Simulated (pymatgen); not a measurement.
# The Debye–Waller factor in a powder pattern: MnAs₂O₆

MnAs₂O₆ in the trigonal space group P3̄1m, with a = 4.813 Å and c = 4.682 Å (computed by DFT). The lines were computed for Cu Kα₁ radiation (1.5406 Å) by kinematic theory, once with the atoms at rest and then with B factors that average 0.43 Å², 0.85 Å² and 1.71 Å². Each pattern is scaled to its strongest line; the right panel compares each line with its height for atoms at rest, relative to the line at the lowest angle.

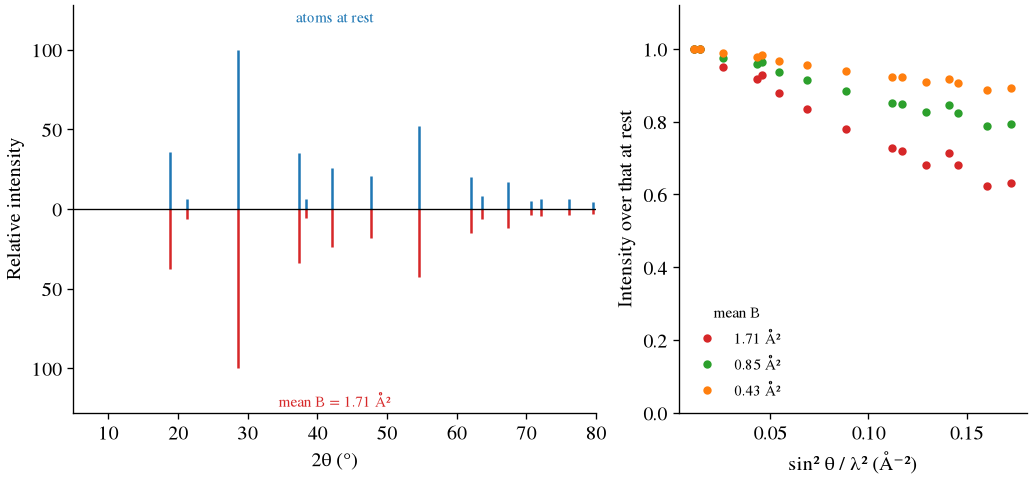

Thermal motion leaves every line where it is and weakens it by exp(−2B sin² θ/λ²), the more the higher the angle. (220) at 79.61°, the line at the highest angle that all runs share, keeps 63 % of its intensity when B averages 1.71 Å², measured against (001) at 18.94°. The formula with that mean B gives 58 %. The difference comes from the atoms' unlike B factors, which weigh differently in each line. The structure is taken as given: this run doesn't tell whether it is the form that the compound takes at room conditions.

Run times and hardware (pymatgen, X-ray powder pattern, MnAs2O6): 4 runs, 1.5 s each, on 1 thread of Arm Neoverse V1, shared host.
